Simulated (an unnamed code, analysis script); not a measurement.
# Energy of MnSi against its magnetic moment

MnSi in the cubic space group P2₁3, a = 4.548 Å. The total spin moment was held at a series of values (the cell holds 8 atoms), computed with PBE in the unnamed code (a plane-wave cutoff of 420 eV and 9 × 9 × 9 k-points). The second plot shows the slope dE/dM, which is the magnetic field needed to hold each moment. Energies count from the state without a moment.

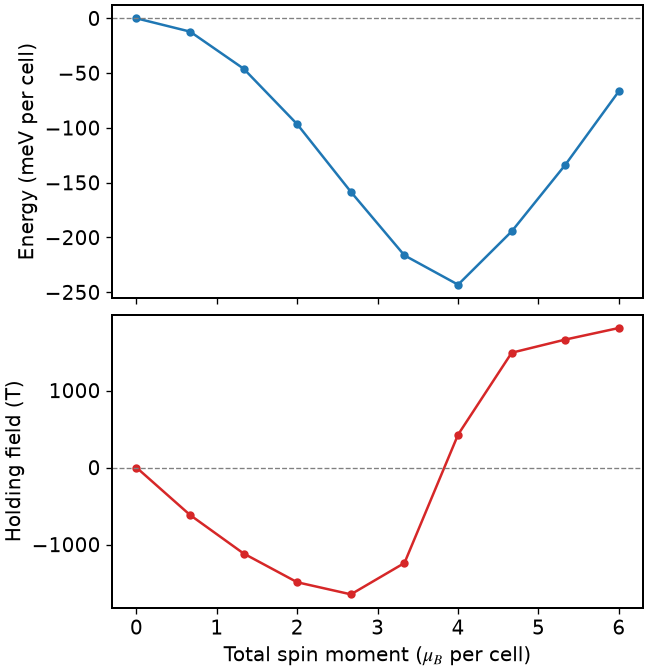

The curve falls from the start: without spin the crystal is unstable towards a moment, as by Stoner's criterion. A run with a free moment settles at 3.94 μB per cell, where the slope jumps through zero. The lowest point of the curve is 243 meV below the state without spin. Holding 6.00 μB would take about 1800 T. Antiferromagnetic orders need runs of their own, so this doesn't tell whether one of them lies lower.

Wall times in the study that this comes from, which may hold more runs than are used here (unnamed code, MnSi, 8 atoms, k-mesh 9×9×9, cutoff 420 eV), on shared hosts:

| run | level | hardware | runs | wall time |
| --- | --- | --- | --- | --- |
| SCF, from a saved state | PBE, spin-polarised | 2 threads of Arm Neoverse V2 | 1 | 15 s |
| SCF | PBE | 1 thread of Arm Neoverse V2 | 2 | 16 s each |
| SCF | PBE, spin-polarised | 1 thread of Arm Neoverse V2 | 13 | 36 s to 2.7 min each |

Each time is that of one step. Some steps read the files of earlier runs, which need not all be listed here.
